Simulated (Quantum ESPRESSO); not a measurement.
# The (110) face of bcc Rb (4-atom slab): surface electronic structure, part 6 of 9

How far below the vacuum do the levels of the (110) face of bcc Rb (4-atom slab) lie, and where along the normal do they sit?

Quantum ESPRESSO 7.5; DFT, PBEsol, plane waves, ultrasoft GBRV pseudopotentials, scalar-relativistic (the session's first sound run).

So far, work function, upper face (eV): step 7 (planar potential and vacuum level) 2.28.

## Step 8: Projected DOS and spectra

projwfc.x splits the states by atom and shell, which the spectra need, since each shell has its own cross section.

The input, projwfc.in:

```
&projwfc
  prefix = 'pes'
  outdir = './tmp'
  filpdos = 'pes'
  ngauss = 0
  degauss = 0.01102
  DeltaE = 0.05
  Emin = -29.75
  Emax = 12.25
/
```

Run with:

```console
> OMP_NUM_THREADS=1 mpirun -n 8 projwfc.x -in projwfc.in > projwfc.out
```

What it wrote:

```text
[banner, memory and clock lines left out]
Program PROJWFC v.7.5 starts

          URL

     ./tmp/pes.save/

     IMPORTANT: XC functional enforced from input :
     Exchange-correlation= PBESOL
                           (   1   4  10   8   0   0   0)
     Any further DFT definition will be discarded
     Please, verify this is what you really want

     negative rho (up, down):  2.731E-01 0.000E+00

     Gaussian broadening (read from input): ngauss,degauss=   0    0.011020

     Calling projwave ....
     one sub-group per band group will be used

     linear algebra parallelized on   4 procs

  Problem Sizes
  natomwfc =           40
  nx       =           20
  nbnd     =           36
  nkstot   =          100
  npwx     =         2319
  nkb      =           72

     Atomic states used for projection
     (read from pseudopotential files):

     state #   1: atom   1 (Rb ), wfc  1 (l=0 m= 1)
     state #   2: atom   1 (Rb ), wfc  2 (l=1 m= 1)
     state #   3: atom   1 (Rb ), wfc  2 (l=1 m= 2)
     state #   4: atom   1 (Rb ), wfc  2 (l=1 m= 3)
     state #   5: atom   1 (Rb ), wfc  3 (l=0 m= 1)
     state #   6: atom   1 (Rb ), wfc  4 (l=2 m= 1)
     state #   7: atom   1 (Rb ), wfc  4 (l=2 m= 2)
     state #   8: atom   1 (Rb ), wfc  4 (l=2 m= 3)
     state #   9: atom   1 (Rb ), wfc  4 (l=2 m= 4)
     state #  10: atom   1 (Rb ), wfc  4 (l=2 m= 5)
     state #  11: atom   2 (Rb ), wfc  1 (l=0 m= 1)
     state #  12: atom   2 (Rb ), wfc  2 (l=1 m= 1)
     state #  13: atom   2 (Rb ), wfc  2 (l=1 m= 2)
     state #  14: atom   2 (Rb ), wfc  2 (l=1 m= 3)
     state #  15: atom   2 (Rb ), wfc  3 (l=0 m= 1)
     state #  16: atom   2 (Rb ), wfc  4 (l=2 m= 1)
[...]
state #  33: atom   4 (Rb ), wfc  2 (l=1 m= 2)
     state #  34: atom   4 (Rb ), wfc  2 (l=1 m= 3)
     state #  35: atom   4 (Rb ), wfc  3 (l=0 m= 1)
     state #  36: atom   4 (Rb ), wfc  4 (l=2 m= 1)
     state #  37: atom   4 (Rb ), wfc  4 (l=2 m= 2)
     state #  38: atom   4 (Rb ), wfc  4 (l=2 m= 3)
     state #  39: atom   4 (Rb ), wfc  4 (l=2 m= 4)
     state #  40: atom   4 (Rb ), wfc  4 (l=2 m= 5)

 k =   0.0000000000  0.0000000000  0.0000000000
==== e(   1) =   -28.77985 eV ====
     psi = 0.491*[#   1]+0.491*[#  31]+0.005*[#   6]+0.005*[#  36]+0.001*[#   5]
          +0.001*[#  35]+0.001*[#  15]+0.001*[#  16]+0.001*[#  25]+0.001*[#  26]

    |psi|^2 = 1.000
==== e(   2) =   -28.77985 eV ====
     psi = 0.491*[#   1]+0.491*[#  31]+0.005*[#   6]+0.005*[#  36]+0.001*[#   5]
          +0.001*[#  35]+0.001*[#  16]+0.001*[#  26]
    |psi|^2 = 1.000
==== e(   3) =   -28.57821 eV ====
     psi = 0.493*[#  11]+0.493*[#  21]+0.004*[#  15]+0.004*[#  25]+0.001*[#  16]
          +0.001*[#  26]+0.001*[#   6]+0.001*[#  36]
    |psi|^2 = 1.000
==== e(   4) =   -28.57574 eV ====
     psi = 0.485*[#  11]+0.485*[#  21]+0.011*[#  16]+0.011*[#  26]+0.001*[#  20]
          +0.001*[#  30]+0.001*[#   5]+0.001*[#  35]
    |psi|^2 = 1.000
==== e(   5) =   -12.89291 eV ====
     psi = 0.489*[#   2]+0.489*[#  32]+0.009*[#  12]+0.009*[#  22]
    |psi|^2 = 1.000
==== e(   6) =   -12.89222 eV ====
     psi = 0.490*[#   2]+0.490*[#  32]+0.005*[#  12]+0.005*[#  22]+0.003*[#  15]
          +0.003*[#  25]
    |psi|^2 = 1.000
==== e(   7) =   -12.82636 eV ====
     psi = 0.332*[#   4]+0.332*[#  34]+0.166*[#   3]+0.166*[#  33]
    |psi|^2 = 1.000
==== e(   8) =   -12.82633 eV ====
     psi = 0.332*[#   4]+0.332*[#  34]+0.166*[#   3]+0.166*[#  33]
    |psi|^2 = 1.000
==== e(   9) =   -12.81511 eV ====
     psi = 0.333*[#   3]+0.333*[#  33]+0.167*[#   4]+0.167*[#  34]
    |psi|^2 = 1.000
==== e(  10) =   -12.81511 eV ====
     psi = 0.333*[#   3]+0.333*[#  33]+0.167*[#   4]+0.167*[#  34]
    |psi|^2 = 1.000
==== e(  11) =   -12.69554 eV ====
     psi = 0.485*[#  12]+0.485*[#  22]+0.009*[#   2]+0.009*[#  32]+0.002*[#   5]
          +0.002*[#  15]+0.002*[#  25]+0.002*[#  35]
    |psi|^2 = 1.000
==== e(  12) =   -12.64895 eV ====
     psi = 0.331*[#  14]+0.331*[#  24]+0.166*[#  13]+0.166*[#  23]
    |psi|^2 = 1.000
==== e(  13) =   -12.64219 eV ====
     psi = 0.490*[#  12]+0.490*[#  22]+0.006*[#   2]+0.006*[#  32]+0.001*[#  15]
          +0.001*[#  25]+0.001*[#   5]+0.001*[#  35]
    |psi|^2 = 1.000
==== e(  14) =   -12.63103 eV ====
     psi = 0.331*[#  14]+0.331*[#  24]+0.166*[#  13]+0.166*[#  23]
    |psi|^2 = 1.000
==== e(  15) =   -12.62186 eV ====
     psi = 0.333*[#  13]+0.333*[#  23]+0.167*[#  14]+0.167*[#  24]
    |psi|^2 = 1.000
==== e(  16) =   -12.62183 eV ====
     psi = 0.333*[#  13]+0.333*[#  23]+0.167*[#  14]+0.167*[#  24]
    |psi|^2 = 1.000
[...]
psi = 0.353*[#  15]+0.353*[#  25]+0.138*[#   5]+0.138*[#  35]+0.004*[#  11]
          +0.004*[#  21]+0.002*[#   1]+0.002*[#  31]
[...]
psi = 0.343*[#   5]+0.343*[#  35]+0.139*[#  15]+0.139*[#  25]+0.007*[#   6]
          +0.007*[#  36]+0.003*[#   1]+0.003*[#  31]+0.002*[#  12]+0.002*[#  22]
          +0.002*[#  16]+0.002*[#  26]
[...]
psi = 0.324*[#   5]+0.324*[#  35]+0.127*[#  15]+0.127*[#  25]+0.026*[#   6]
          +0.026*[#  36]+0.012*[#  16]+0.012*[#  26]+0.003*[#  12]+0.003*[#  22]
          +0.001*[#   1]+0.001*[#  31]
[...]
psi = 0.252*[#  15]+0.252*[#  25]+0.106*[#   5]+0.106*[#  35]+0.082*[#  16]
          +0.082*[#  26]+0.022*[#   6]+0.022*[#  36]
[...]
psi = 0.017*[#   6]+0.017*[#  36]+0.002*[#   5]+0.002*[#  35]
[...]
psi = 0.161*[#   6]+0.161*[#  36]+0.156*[#  16]+0.156*[#  26]+0.020*[#  15]
          +0.020*[#  25]+0.015*[#   5]+0.015*[#  35]+0.007*[#  11]+0.007*[#  21]
          +0.004*[#   1]+0.004*[#  31]
[...]
psi = 0.247*[#   6]+0.247*[#  36]+0.039*[#  16]+0.039*[#  26]+0.010*[#   5]
          +0.010*[#  35]+0.003*[#  15]+0.003*[#  25]+0.003*[#   1]+0.003*[#  31]
          +0.002*[#  12]+0.002*[#  22]+0.001*[#  11]+0.001*[#  21]
[...]
psi = 0.078*[#   6]+0.078*[#  36]+0.060*[#  16]+0.060*[#  26]+0.012*[#   5]
          +0.012*[#  35]+0.004*[#  15]+0.004*[#  25]+0.001*[#   1]+0.001*[#  31]

[...]
psi = 0.192*[#  16]+0.192*[#  26]+0.147*[#   6]+0.147*[#  36]+0.018*[#  15]
          +0.018*[#  25]+0.002*[#  11]+0.002*[#  21]+0.002*[#  12]+0.002*[#  22]

[...]
psi = 0.283*[#  19]+0.283*[#  29]+0.157*[#   9]+0.157*[#  39]+0.035*[#  20]
          +0.035*[#  30]+0.020*[#  10]+0.020*[#  40]
[...]
+0.043*[#  40]+0.012*[#  20]+0.012*[#  30]
[...]
+0.035*[#  40]+0.020*[#  20]+0.020*[#  30]
[...]
+0.002*[#  38]
[...]
+0.002*[#  18]+0.002*[#  28]
[...]
+0.002*[#  16]+0.002*[#  26]
[...]
+0.001*[#   8]+0.001*[#  17]+0.001*[#  27]+0.001*[#  38]
[...]
+0.002*[#  17]+0.002*[#  27]
[...]
+0.002*[#  36]
[...]
+0.003*[#  40]
[...]
+0.002*[#   6]+0.002*[#  36]+0.001*[#  15]+0.001*[#  25]
[...]
k =   0.0000000000  0.1515228884  0.0000000000
[...]
+0.001*[#  36]
[...]
+0.001*[#  35]
[...]
+0.002*[#  25]
[...]
+0.001*[#   5]+0.001*[#  35]
[...]
+0.001*[#  19]+0.001*[#  29]
[...]
+0.001*[#  25]+0.001*[#  32]
[...]
+0.001*[#   4]+0.001*[#  34]+0.001*[#   8]+0.001*[#  38]
[...]
+0.001*[#  29]
[...]
+0.001*[#  24]+0.001*[#  31]
[...]
+0.001*[#  31]
[...]
+0.001*[#  32]
[...]
+0.001*[#   2]+0.001*[#  32]
[...]
+0.001*[#  34]
[...]
+0.001*[#  34]
[...]
+0.001*[#  28]+0.001*[#  31]
[...]
+0.002*[#  37]+0.002*[#  40]+0.001*[#  15]+0.001*[#  25]
[...]
+0.001*[#  19]+0.001*[#  29]+0.001*[#  12]+0.001*[#  22]
[...]
+0.001*[#   6]+0.001*[#  15]+0.001*[#  25]+0.001*[#  36]
[...]
k =   0.0000000000  0.2272843325  0.0000000000
[...]
+0.001*[#   8]+0.001*[#  38]
[...]
psi = 0.497*[#   3]+0.497*[#  33]
[...]
psi = 0.498*[#   3]+0.498*[#  33]
[...]
+0.003*[#  19]+0.003*[#  29]+0.001*[#  15]+0.001*[#  25]
[...]
+0.002*[#   4]+0.002*[#  34]+0.001*[#   8]+0.001*[#  38]
[...]
+0.002*[#  14]+0.002*[#  24]+0.002*[#   9]+0.002*[#  39]
[...]
+0.002*[#   2]+0.002*[#  32]
[...]
+0.002*[#  15]+0.002*[#  25]
[...]
+0.001*[#   5]+0.001*[#  35]+0.001*[#  14]+0.001*[#  24]
[...]
+0.003*[#  19]+0.003*[#  29]+0.002*[#  20]+0.002*[#  30]
[...]
+0.003*[#   9]+0.003*[#  39]+0.003*[#   5]+0.003*[#  35]
[...]
k =   0.0000000000  0.3030457767  0.0000000000
[...]
k =   0.0000000000  0.3788072209  0.0000000000
[...]
k =   0.0000000000  0.4545686651  0.0000000000
[...]
k =   0.0000000000 -0.5303301092  0.0000000000
[...]
k =   0.0714285714  0.1010152336  0.0000000000
[...]
psi = 0.492*[#   1]+0.492*[#  31]+0.004*[#   6]+0.004*[#  36]
[...]
psi = 0.492*[#   1]+0.492*[#  31]+0.004*[#   6]+0.004*[#  36]
[...]
k =   0.0714285714  0.1767766778  0.0000000000
[...]
+0.001*[#   4]+0.001*[#  34]
[...]
+0.001*[#   2]+0.001*[#  32]
[...]
+0.002*[#  22]+0.002*[#  35]+0.002*[#   4]+0.002*[#  34]
[...]
+0.
[... cut ...]
19]
[...]
+0.002*[#   8]+0.002*[#  38]
[...]
+0.001*[#  20]+0.001*[#  30]
[...]
+0.001*[#  10]+0.001*[#  40]
[...]
+0.001*[#   9]+0.001*[#  39]
[...]
+0.001*[#   1]+0.001*[#  15]+0.001*[#  25]+0.001*[#  31]
[...]
+0.002*[#  21]+0.002*[#  29]+0.002*[#   8]+0.002*[#  38]
[...]
k =  -0.5000000000 -0.7071066353  0.0000000000
[...]
psi = 0.494*[#   2]+0.494*[#  32]+0.005*[#  12]+0.005*[#  22]
[...]
psi = 0.330*[#  14]+0.330*[#  24]+0.165*[#  13]+0.165*[#  23]
[...]
psi = 0.494*[#  12]+0.494*[#  22]+0.003*[#   2]+0.003*[#  32]
[...]
+0.001*[#   3]+0.001*[#  33]+0.001*[#  14]+0.001*[#  24]
[...]
+0.001*[#  13]+0.001*[#  23]
[...]
+0.013*[#  19]+0.013*[#  29]+0.003*[#  12]+0.003*[#  22]
[...]
+0.001*[#  35]
[...]
+0.006*[#  20]+0.006*[#  30]+0.002*[#   9]+0.002*[#  39]
[...]
+0.002*[#  11]+0.002*[#  21]+0.001*[#  10]+0.001*[#  40]
[...]
+0.003*[#  29]
[...]
psi = 0.001*[#  16]+0.001*[#  26]+0.001*[#   6]+0.001*[#  36]
[...]
psi = 0.021*[#   7]+0.021*[#  37]+0.011*[#   8]+0.011*[#  38]
[...]
+0.005*[#  39]
[...]
k =  -0.5000000000 -0.6313451912  0.0000000000
[...]
+0.001*[#  26]
[...]
+0.001*[#  39]+0.001*[#  17]+0.001*[#  27]
[...]
psi = 0.494*[#   2]+0.494*[#  32]+0.004*[#  12]+0.004*[#  22]
[...]
+0.002*[#  30]
[...]
+0.001*[#  14]+0.001*[#  24]+0.001*[#  40]
[...]
+0.001*[#  28]+0.001*[#  10]+0.001*[#  40]
[...]
+0.001*[#   8]+0.001*[#  38]
[...]
+0.001*[#  27]
[...]
+0.003*[#  22]+0.001*[#  20]+0.001*[#  30]
[...]
+0.112*[#  22]+0.002*[#   2]+0.002*[#  32]
    |psi|^2 = 1.000
==== e(  16) =   -12.63617 eV ====
     psi = 0.490*[#  12]+0.490*[#  22]+0.003*[#   2]+0.003*[#  32]+0.002*[#  14]
          +0.002*[#  24]+0.001*[#  13]+0.001*[#  23]
    |psi|^2 = 1.000
==== e(  17) =     0.51474 eV ====
     psi = 0.126*[#  15]+0.126*[#  25]+0.109*[#  20]+0.109*[#  30]+0.050*[#   5]
[...]
+0.002*[#  11]+0.002*[#  21]+0.001*[#  17]+0.001*[#  27]
    |psi|^2 = 0.912
==== e(  18) =     0.82212 eV ====
     psi = 0.107*[#  10]+0.107*[#  40]+0.095*[#   5]+0.095*[#  35]+0.062*[#  17]
[...]
+0.002*[#  22]+0.001*[#   3]+0.001*[#  33]
    |psi|^2 = 0.924
==== e(  19) =     1.20235 eV ====
     psi = 0.131*[#  10]+0.131*[#  40]+0.106*[#  17]+0.106*[#  27]+0.048*[#  18]
[...]
+0.001*[#  14]+0.001*[#  24]+0.002*[#  36]
    |psi|^2 = 0.830
==== e(  20) =     1.23592 eV ====
     psi = 0.132*[#  20]+0.132*[#  30]+0.045*[#  17]+0.045*[#  27]+0.032*[#   9]
[...]
+0.001*[#  22]
    |psi|^2 = 0.660
==== e(  21) =     1.33766 eV ====
     psi = 0.147*[#  10]+0.147*[#  40]+0.118*[#  17]+0.118*[#  27]+0.061*[#  18]
[...]
+0.006*[#  35]+0.006*[#   6]+0.006*[#  36]+0.002*[#  19]+0.002*[#  29]
          +0.002*[#  13]+0.002*[#  23]+0.001*[#   4]+0.001*[#  34]+0.001*[#  14]
          +0.001*[#  24]
    |psi|^2 = 0.877
==== e(  22) =     1.48952 eV ====
     psi = 0.290*[#  20]+0.290*[#  30]+0.057*[#  10]+0.057*[#  40]+0.051*[#  16]
          +0.051*[#  26]+0.028*[#  19]+0.028*[#  29]+0.027*[#   6]+0.027*[#  36]
          +0.014*[#   9]+0.014*[#  39]+0.005*[#  17]+0.005*[#  27]+0.003*[#  15]
          +0.003*[#  25]+0.002*[#   8]+0.002*[#  18]+0.002*[#  28]+0.002*[#  38]

    |psi|^2 = 0.963
==== e(  23) =     1.51904 eV ====
     psi = 0.161*[#  10]+0.161*[#  40]+0.155*[#  17]+0.155*[#  27]+0.070*[#  20]
          +0.070*[#  30]+0.061*[#  18]+0.061*[#  28]+0.010*[#   7]+0.010*[#  37]
          +0.008*[#   9]+0.008*[#  39]+0.008*[#   5]+0.008*[#  35]+0.005*[#   8]
          +0.005*[#  38]+0.003*[#  15]+0.003*[#  25]+0.003*[#  19]+0.003*[#  29]
```

Elapsed: 5 s, on 8 MPI ranks of Arm Neoverse N1, shared host.

This step gave:

- share of occupied states in no projected shell: 0.0032 of the occupied states in the window
- DOS at the Fermi level: 3.804 states/eV/cell

The DOS has structure finer than the step of the table below, so its rows give means over 2.5 eV, whole bins alone (the curve runs from -29.5 to 3.35 eV). Peaks (eV: height): total -28.95: 18.9, -13.05: 56.5, 2.75: 11.5; Rb 4p -13.05: 55.7; Rb 5s -0.15: 2.27; Rb 4d 1.35: 7.41, 1.85: 7.6, 2.65: 8.84; Rb 5p* 0.95: 1.61.

* holds the states left over by the projection beside any projected weight of its own. Table of DOS by E, zero at the Fermi level; means over each step; values in states/eV/cell:

```tsv
E (eV)	total	Rb 4p	Rb 5s	Rb 4d	Rb 5p*	Rb 4s
-27.5	0.454	0	0.00188	0.00865	0	0.443
-25.0	0	0	0	0	0	0
-22.5	0	0	0	0	0	0
-20.0	0	0	0	0	0	0
-17.5	0	0	0	0	0	0
-15.0	0	0	0	0	0	0
-12.5	9.60	9.48	0.0185	0.104	0	0
-10.0	0	0	0	0	0	0
-7.5	0	0	0	0	0	0
-5.0	0	0	0	0	0	0
-2.5	0.287	0	0.277	0.00702	0.00319	0
0.0	3.99	0	1.54	1.99	0.464	0
```

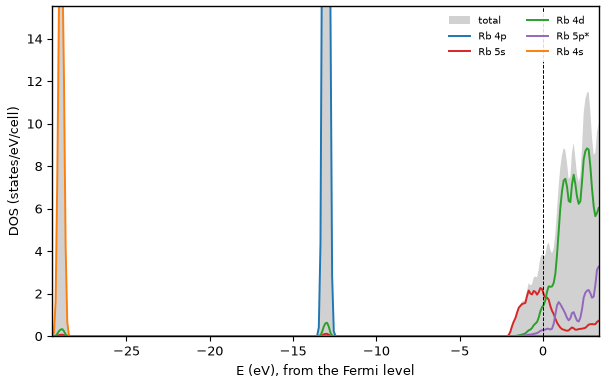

DOS against E. The peaks of deep states run off the scale.

Sums over each group's atoms; a table of it gives point samples, which can step over narrow peaks. DOS of the group against E, zero at the Fermi level; 7 of 16 lines; values in states/eV:

```tsv
E (eV)	layer 2: Rb 4p	layer 3: Rb 4p	layer 1: Rb 5s	other layers: Rb 5s	layer 2: Rb 4d	layer 3: Rb 4d	layer 2: Rb 5s
-5	0	0	0	0	0	0	0
0	0	0	0.542	0.542	0.445	0.445	0.506
```

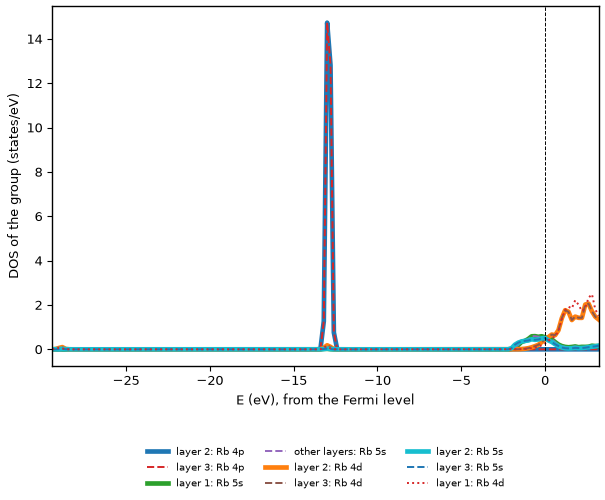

DOS of the group against E.

This run's widths, added to any smearing of the DOS itself: Gaussian 0.2 eV, Lorentzian 0.2 eV plus 0.05 an eV of depth. Table of intensity by binding energy, zero at the Fermi level; values in % of the maximum within 13 eV:

```tsv
binding energy (eV)	21.2 eV	100 eV	1486.7 eV	5950 eV	9251.7 eV
0.0	68.3	3.11	0.702	1.40	2.03
2.5	1.63	0.447	0.244	0.325	0.395
5.0	0.227	0.461	0.355	0.405	0.447
7.5	0.0900	0.831	0.715	0.773	0.822
10.0	0.0481	2.40	2.29	2.36	2.43
12.5	-	45.3	50.0	50.5	50.6
15.0	-	5.83	5.23	5.33	5.43
17.5	-	1.59	1.16	1.35	1.52
20.0	-	1.30	0.648	0.970	1.25
22.5	-	1.88	0.661	1.28	1.81
25.0	-	4.40	1.27	2.90	4.29
27.5	-	25.0	6.92	16.8	25.2
```

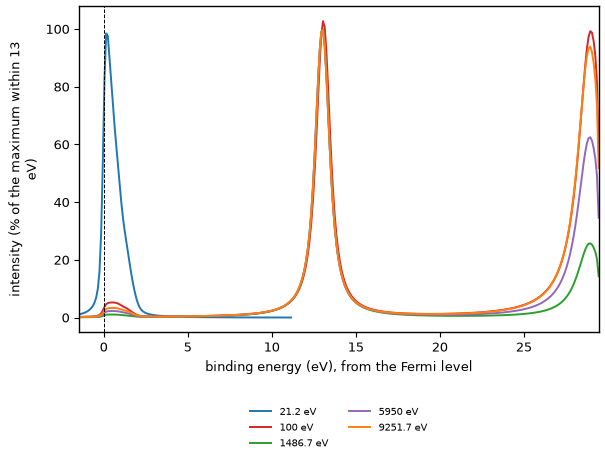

Intensity, plotted against binding energy.

Maxima picked by a test of local sharpness, so broad peaks and shoulders can be missing; peaks within 0.45 eV of a curve's cut are left out. Valence peaks, by row:

```tsv
photon energy (eV)	binding energy (eV)	height (% of the maximum within 13 eV)	main shell	its share (%)
21.2	0.1756	100	Rb 4d	69.23
100	28.98	99.46	Rb 4s	99.88
100	13.08	103.1	Rb 4p	99.61
100	0.5256	5.264	Rb 5s	92.81
1487	28.93	25.8	Rb 4s	99.65
1487	13.03	100.5	Rb 4p	99.9
5950	28.93	62.63	Rb 4s	99.85
5950	13.03	100.3	Rb 4p	99.79
9252	28.93	94.07	Rb 4s	99.89
9252	13.03	100.3	Rb 4p	99.68
```

Window up to 3.3 eV. Shell moments, by row:

```tsv
element	shell	occupied states an atom	centre of occupied part (eV)	rms width of occupied part (eV)	centre up to the window's top (eV)	rms width up to the window's top (eV)
Rb	4s	1.959	-28.92	0.1467	-28.92	0.1467
Rb	5s	0.8075	-1.221	3.039	-0.1662	2.727
Rb	4p	5.927	-13.01	0.1574	-13.01	0.1574
Rb	5p*	0.03888	-0.4482	0.3886	2.129	1.041
Rb	4d	0.27	-7.029	9.843	1.536	3.113
```

Table of broadened DOS, unweighted empty DOS by E, zero at the Fermi level; read off at these points:

```tsv
E (eV)	broadened DOS, unweighted empty DOS (states/eV/cell)
-0.95	1.6e-5
-0.65	0.00439
-0.35	0.193
-0.05	1.59
0.05	2.35
0.15	3.06
0.45	4.19
0.75	5.37
1.05	7.42
1.35	8.23
1.65	8.16
1.85	8.21
2.15	8.29
2.45	9.80
2.75	10.5
```

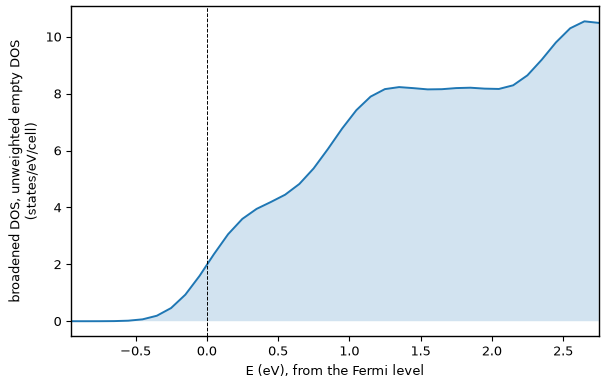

Broadened DOS, unweighted empty DOS, plotted against E.

Recipe: projected DOS times atomic cross section and asymmetry factor (linear light, 0° from the polarisation), occupied states only, Fermi edge at 77 K, a Lorentzian width of 0.2 eV growing by 0.05 eV per eV of binding energy, and a resolution of 0.2 eV. Each atom is damped by exp[−depth/(λ cos θ)], θ = 60° from the normal, λ from the universal curve. Curves are cut 10 eV under the photon energy, above any shell that the free atom's threshold puts out of reach, or at the lower edge of the window: 11.2 eV at 21.2 eV, 29.5 eV at 100 eV, 29.5 eV at 1486.7 eV, 29.5 eV at 5950 eV and 29.5 eV at 9251.7 eV. A star in tables and legends marks shells that hold the states left over by the projection (0.3 % of the filled ones), a stand-in for orbitals that the files don't project on. Matrix elements of the solid and inelastic losses aren't modelled, nor non-dipole terms, which matter above 3 keV.

Share of each shell in the spectrum's area (%), by photon energy:

```tsv
shell	21.2 eV	100 eV	1486.7 eV	5950 eV	9251.7 eV
Rb 4s	0.0	52.3	23.5	42.6	52.4
Rb 5s	40.0	2.4	0.8	1.4	1.7
Rb 4p	0.0	45.1	75.7	56.0	45.9
Rb 5p*	4.8	0.0	0.0	0.0	0.0
Rb 4d	55.2	0.1	0.0	0.0	0.0
```

At the Fermi level the DOS is 3.80 states/eV a cell, and on the broadened curves Rb 5s holds 55 % of the total there.

(Continued in part 7 of 9.)

[Logs are printed without paths, hosts, clocks, repeated set-up lines and the standing remarks that a program may print on its own settings, such as how far it seeks lower states.]

[Hosts, paths, dates, database ids (printed as entryN), source tags and the programs' standing remarks are cut or masked in the printed files.]

[Maps of the electrostatic potential energy from the unnamed code leave out the sawtooth potential of an applied field or a dipole correction, so their vacuum need not be flat; work functions include it.]
